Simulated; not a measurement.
# Fe: magnetic order against temperature

Fe in the cubic space group Im3̄m, a = 2.886 Å. Classical Heisenberg spins (512 of them), simulated by Monte Carlo with exchange couplings computed with PBEsol.

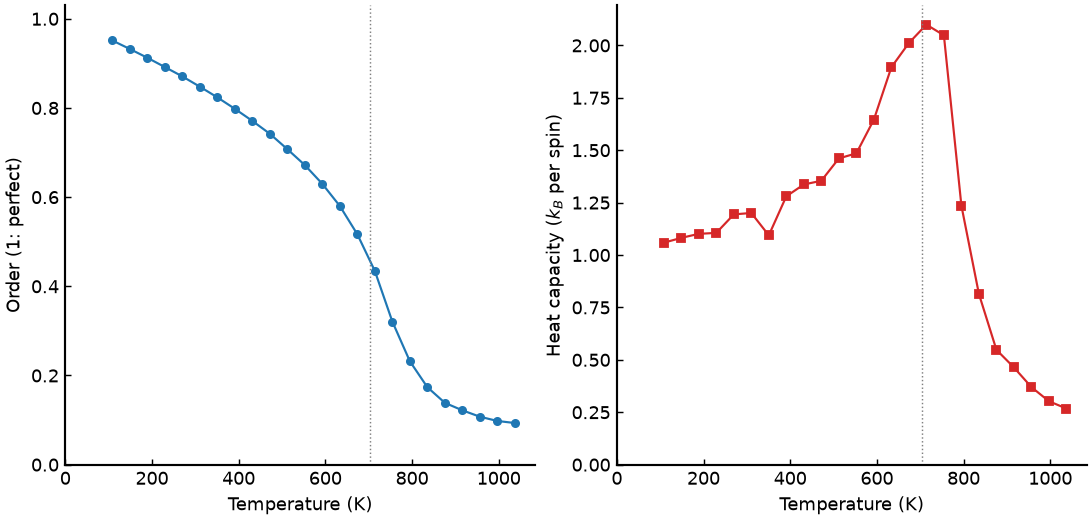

The heat capacity peaks near 703 K, where the ferromagnetic order breaks down. Mean-field theory with the same couplings puts the transition at 965 K, about 40 % higher, because it leaves out the fluctuations of neighbouring spins. The measured transition lies at 1043 K. Above the peak a little order remains because the simulated piece of crystal is finite, and the scatter of the points is statistical. Towards low temperature the heat capacity tends to one k_B per spin, not to zero: the spins are classical vectors.

Run time: 3.2 min on 4 threads of Arm Neoverse V1, shared host (SCF, exchange couplings and bands, from a saved state, PBEsol, spin-polarised, Fe, 1 atom, k-mesh 20×20×20, cutoff 420 eV). The earlier runs whose files it reads are not counted.
